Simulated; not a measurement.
# The vacancy V_Th in ThCl4 (I4_1/amd) at charge −2, part 2 of 2

How does the lattice of ThCl4 (I4_1/amd) respond to V_Th at charge −2, and which states lie at the filling edge? The model is a cell of 40 host atoms with 1 Th taken out.

Plane-wave PAW DFT, PBEsol; relaxation and single points of a defect supercell at fixed charge in a uniform background.

So far: The structure; Relaxation, PBEsol.

### Step 2. Relaxation, PBEsol (continued)

Level of this step: plane-wave PAW DFT, PBEsol; relaxation of all atoms of a defect supercell at fixed charge in a uniform background.

Step by step:

```csv
step,energy less that of the first step (eV),largest force component (eV/Å)
1,0.0000,1.8419
2,-1.2573,0.9033
3,-1.5843,0.5614
4,-1.7164,0.1407
5,-1.7059,0.0905
6,-1.7315,0.1490
7,-1.7433,0.0412
8,-1.7442,0.0151
9,-1.7446,0.0118
10,-1.7448,0.0100
11,-1.7449,0.0078
```

Relaxation step 5 was tried and not accepted.

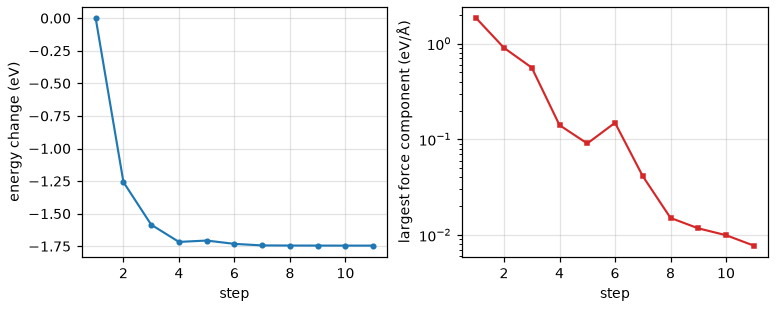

Energy and largest force along the relaxation.

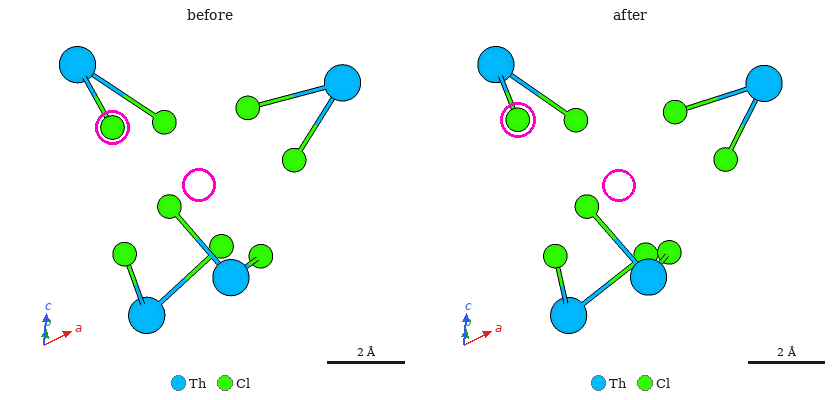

Before and after: the atoms that start within 5 Å of the centre. Cl12, which moves most, is ringed if it is among them. A ring with no atom in it marks the empty centre.

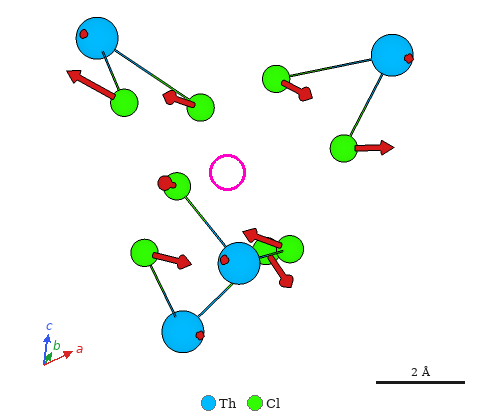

Displacements in the relaxation from the typed sites near the centre, exaggerated, the mean shift taken out; the longest in the cell stands for 0.47 Å. A ring marks the centre wherever it is empty.

The atoms that moved most (Å, from the sites as typed, ahead of the random displacement, the mean shift of all atoms taken out):

```csv
atom,dx,dy,dz,length
Cl12,0.218,-0.025,-0.421,0.475
Cl26,0.023,-0.217,0.419,0.472
Cl30,0.057,-0.024,-0.394,0.398
Cl17,-0.048,0.019,-0.395,0.398
Cl10,0.022,-0.056,0.393,0.398
Cl33,-0.019,0.047,0.393,0.396
Cl23,-0.068,0.165,0.290,0.341
Cl37,-0.164,0.071,-0.287,0.338
```

Final coordinates:

```xyz
39
Lattice="0.0000 8.4476 7.4971 8.4476 0.0000 7.4971 8.4476 8.4476 0.0000" Properties=species:S:1:pos:R:3 pbc="T T T"
Th   12.6542    8.4626    5.5350
Th    8.4382    4.2473    9.4362
Th    4.2065    8.4572    5.5253
Th    8.4441   12.6938    9.4464
Th   -0.0142    0.0197   -0.0109
Th    4.2164    4.2301    3.7318
Th   12.6709   12.6846   11.2396
Cl    8.4208    2.6682    6.9204
Cl    3.9898    6.8701    3.1104
Cl    8.4634   11.0606    7.3305
Cl   12.9654   15.3044   10.6016
Cl   10.2266    8.4345    4.6423
Cl    5.7684    4.1037    8.8612
Cl    9.9628    8.5520   12.5833
Cl    5.7817   12.8023    8.8478
Cl    6.8411    4.4896    4.3693
Cl   11.0504    8.4787    7.6395
Cl   15.2931   12.4074   11.8735
Cl    2.6617    8.4206    8.0435
Cl   12.7716    5.7900    6.1164
Cl    8.4476    9.9810    2.3736
Cl    4.0745    5.7916    6.1089
Cl    8.3735   10.1917   10.1987
Cl    8.3468    6.9382    2.3885
Cl   12.7962   11.1326    6.1100
Cl    8.4648    6.6755   10.3270
Cl    4.0981   11.1194    6.1239
Cl   14.2323    8.4815    8.0508
Cl    1.5963    3.9349    4.3689
Cl    5.8418    8.4356    7.6403
Cl   10.0317   12.9144   11.8613
Cl    4.4936    1.6080    3.0974
Cl    8.4228    5.8497    7.3304
Cl   12.4119   10.0594   10.6028
Cl    8.4825   14.2402    6.9283
Cl   11.1110    4.1309    8.8548
Cl    6.7108    8.5308    4.7767
Cl   11.1096   12.8256    8.8625
Cl    6.9203    8.4520   12.5983
```

The largest force component ends at 0.0078 eV/Å, within the tolerance of 0.01 eV/Å. The energy fell by 1.74 eV, counted from the randomly displaced start.

The atoms nearest to the centre after the run:

```csv
atom,distance (Å)
Cl33,2.603
Cl17,2.607
Cl30,2.610
Cl10,2.618
Cl23,3.217
Cl37,3.229
Cl26,3.339
Cl12,3.364
```

### Step 3. Single point on the relaxed structure

This run also reports how far each state near the gap is spread.

qm2.point/input.yaml

```yaml
crystal:
  checkpoint: "../qm2.relax_smeared.run"
  host: checkpoint
total_charge: -2
basis:
  ecutwfc: 420
  xc_grid: 2
hamiltonian:
  xc: pbesol
kpoints:
  mp_grid: { grid: [1, 1, 1], shift: [0.25, 0.25, 0.25] }
scf:
  occupations: { method: fermi_dirac, width: 0.01 }
  max_iter: 100
output:
  forces: true
  eigenvalues: true
  charged_corrections:
    epsilon: [4.06, 4.06, 3.65]
    static_epsilon: [11.69, 11.69, 6.61]
    defect_position: [0.5, 0.5, 0.5]
  eigenstates: { localisation: true }
  populations: true
checkpoint:
  read: "../qm2.relax_smeared.run"
  write: "../qm2.point.run"
  compress: false
  write_wavefunctions: false
  write_every: 100000
```

Launch:

```sh
dft run input.yaml --threads 4 --pin off --max-ram 7536MiB --backend cpu --events-out ev --progress --plain --runs-dir out
```

Numbers of over 12 decimals in the logs are rounded to 6 here.

The log of the run:

```text
[...]
crystal.checkpoint: the structure is that of <dir>, a `relax` run, at its step 11: its result, under pbesol at a charge of -2 e; 39 atoms read, 0 with a starting moment; crystal.structure_sha256 for this input is
Th: projections on atomic orbitals take those of the free atom [Xe 4f14 5d10] 5f0 6s2 6p6 6d2 7s2, of charge +0.00 (hamiltonian.pseudopotentials.projection_atoms); [...]
[...]
Crystal: 39 atoms, lattice volume = 1070.020 Å³
Basis set: ecut = 420 eV, 20853 PW (Γ), exchange–correlation on 160×160×160 points (8 copies of the dense FFT grid, shifted against one another)
Bands: 194, of which v1, the nominal top of the filled ones, is band 155 counted from 1 (154 counted from 0)
Symmetry: 1 space group operations
[...]
k-points: 1
[...]
Stability of the state it starts from, as read at its close in the unpolarized treatment: not read negative (Ritz values of 1 − χ₀K, real part plus size of imaginary part, from 1.4 to 1.4, by its mixing steps under no symmetry)
[...]
SCF iter   1: F=—  HF=-125403.648096 eV  |F-HF|=—  |Δ(HF+E_count)|=         —  Δρ=1.30e-6  dr2=4.47e-8  ethr=4.56e-11  ⟨swp⟩=4.0  Hψ=496  notcnv=0
[...]
SCF iter   2: F=-125403.648096 eV  HF=-125403.648096 eV  |F-HF|=7.31e-8  |Δ(HF+E_count)|=   7.83e-9  Δρ=1.47e-6  dr2=7.91e-8  ethr=1.44e-11  ⟨swp⟩=4.0  Hψ=592  notcnv=0
SCF 1 converged in 2 iterations: F = -125403.648096 eV  dr2 = 7.91e-8
[...]
SCF converged after 2 iterations
Free energy (F): -125403.648096 eV
[...]
Internal energy: -125403.641373 eV  (E = F + TS)
E sigma→0 (E₀):  -125403.644734 eV
Entropy (-TS):   -0.006723 eV (-0.172 meV/atom)
Fermi energy:    3.687435 eV
[...]
--- Forces (eV/Å), atoms counted from 1 ---
  atom   1  Th    -0.00758950     0.00081501     0.00269093
  atom   2  Th     0.00111808     0.00529731    -0.00437164
  [... 7 atoms left out ...]
  atom  10  Cl     0.00011845     0.00331721     0.00423949
  [... 1 atom left out ...]
  atom  12  Cl     0.00151841    -0.00054587    -0.00028320
  [... 4 atoms left out ...]
  atom  17  Cl     0.00173956     0.00029221    -0.00057748
  [... 5 atoms left out ...]
  atom  23  Cl     0.00045455     0.00147423     0.00049953
  [... 2 atoms left out ...]
  atom  26  Cl     0.00074723    -0.00198467     0.00084090
  [... 3 atoms left out ...]
  atom  30  Cl    -0.00375382     0.00080038    -0.00371803
  [... 2 atoms left out ...]
  atom  33  Cl    -0.00107864    -0.00149016     0.00170763
  [... 3 atoms left out ...]
  atom  37  Cl    -0.00205782    -0.00108089    -0.00086900
  [... 2 atoms left out ...]
  max |Σ_I F_I| component: 1.63e-4 eV/Å
[...]
F Makov-Payne    = n/a  (the rows are of the electrons' constant alone; dft place-levels tells what screens the charge)
[...]
--- Band table (eV) ---
[...]
--- Löwdin populations: 39 sites ---
  site symbol       q [e]
     0     Th     11.3544
     1     Th     11.3543
  [... 7 atoms left out ...]
     9     Cl      7.1518
  [... 1 atom left out ...]
    11     Cl      7.1687
  [... 4 atoms left out ...]
    16     Cl      7.1766
  [... 5 atoms left out ...]
    22     Cl      7.1501
  [... 2 atoms left out ...]
    25     Cl      7.1687
  [... 3 atoms left out ...]
    29     Cl      7.1509
  [... 2 atoms left out ...]
    32     Cl      7.1766
  [... 3 atoms left out ...]
    36     Cl      7.1494
  [... 2 atoms left out ...]
  spilling = 0.003262 (of n_electrons = 310.000000)
```

It took 10 s on 4 threads of Arm Neoverse V1, shared host; peak memory 1.5 GiB; 37 s of CPU time.

States next to the filling edge at the first k-point, on the run's own zero (eigenstates.tsv). The participation number counts the atoms that a state is spread over, of 39; bands count from 0.

```csv
spin,band,energy (eV),occupation,participation,largest share on,share
both,149,3.220,2.00,18.8,Cl33,0.10
both,150,3.229,2.00,17.7,Cl17,0.13
both,151,3.249,2.00,23.4,Cl17,0.09
both,152,3.602,2.00,12.3,Cl12,0.12
both,153,3.640,1.98,10.2,Cl17,0.15
both,154,3.652,1.95,10.6,Cl30,0.14
both,155,3.720,0.07,11.8,Cl30,0.13
both,156,7.304,0.00,5.5,Th6,0.29
both,157,7.326,0.00,6.0,Th7,0.27
both,158,7.336,0.00,5.3,Th5,0.36
both,159,7.346,0.00,6.2,Th5,0.31
```

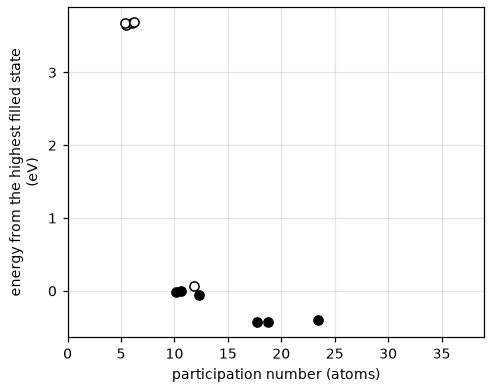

States next to the filling edge at the first k-point: energy against spread. Filled marks are occupied, open marks empty.

Under PBEsol at one point at (¼, ¼, ¼), the highest filled state is spread over 11 of 39 atoms, and the lowest empty one, 0.07 eV above it, is spread over 12 of 39 atoms.

Löwdin populations of the atoms near the centre, and their excess over far atoms of the same element, which can also hold differences between inequivalent host sites (the log counts sites from 0):

```csv
atom,distance from the centre (Å),electrons,excess
Cl33,2.60,7.177,-0.004
Cl17,2.61,7.177,-0.004
Cl30,2.61,7.151,-0.030
Cl10,2.62,7.152,-0.029
Cl23,3.22,7.150,-0.031
Cl37,3.23,7.149,-0.032
Cl26,3.34,7.169,-0.012
Cl12,3.36,7.169,-0.012
```

### Step 4. Summary of results

- charge: −2
- total moment: none, the run has no spin polarisation
- energy over the lowest state of this charge, uncorrected: 0.25 eV
- energy gained in the first finished relaxation of this state as set up: 1.74 eV, from the randomly displaced start
- largest displacement from the ideal sites: 0.47 Å
- atoms nearest to the centre: Cl 2.60, Cl 2.61, Cl 2.61, Cl 2.62, Cl 3.22, Cl 3.23 Å
- highest filled state at the first k-point: spread over 11 of 39 atoms
- lowest empty state at the first k-point: 0.07 eV above it, spread over 12 of 39 atoms

In words: At charge −2 the cell relaxes by 1.74 eV from its start (a figure that depends in part on that start) in its first finished relaxation; after the last one (PBEsol) atoms stand up to 0.47 Å from the ideal sites; at the first k-point the highest filled state is spread over 11 of 39 atoms and the lowest empty one lies 0.07 eV above it. Another run of this charge, with another spin or start, lies 0.25 eV lower under PBEsol at one point at (¼, ¼, ¼), so this is not the ground state. The energy fell by 1.745 eV from the randomly displaced start; against the sites as typed, Cl12 ends farthest off, by 0.47 Å, once the mean shift is taken out. Atoms in the farther half of the cell moved by 0.11 Å (median): the host may distort by itself, the coarse k-points may move its atoms, or the cell is too small for the defect's strain, so these moves and energies may not be those of an isolated defect. Fixed occupations did not converge here, and a width of 0.01 eV did. Limits: one k-point off the zone centre stands for the whole zone; PBEsol makes the gap too small and tends to spread out bound carriers; spin–orbit coupling, which can matter with heavy atoms, is left out.

[Logs are printed without paths, hosts, clocks, repeated set-up lines and the standing remarks that a program may print on its own settings, such as how far it seeks lower states.]

[Hosts, paths, dates, database ids (printed as entryN), source tags and the programs' standing remarks are cut or masked in the printed files.]

[A defect's name tells the site on which it was built; relaxed atoms can leave that site.]

[For some hosts the program warned that the k-mesh of the response run may be too coarse for force constants and the static dielectric constant; such warnings are not shown here.]
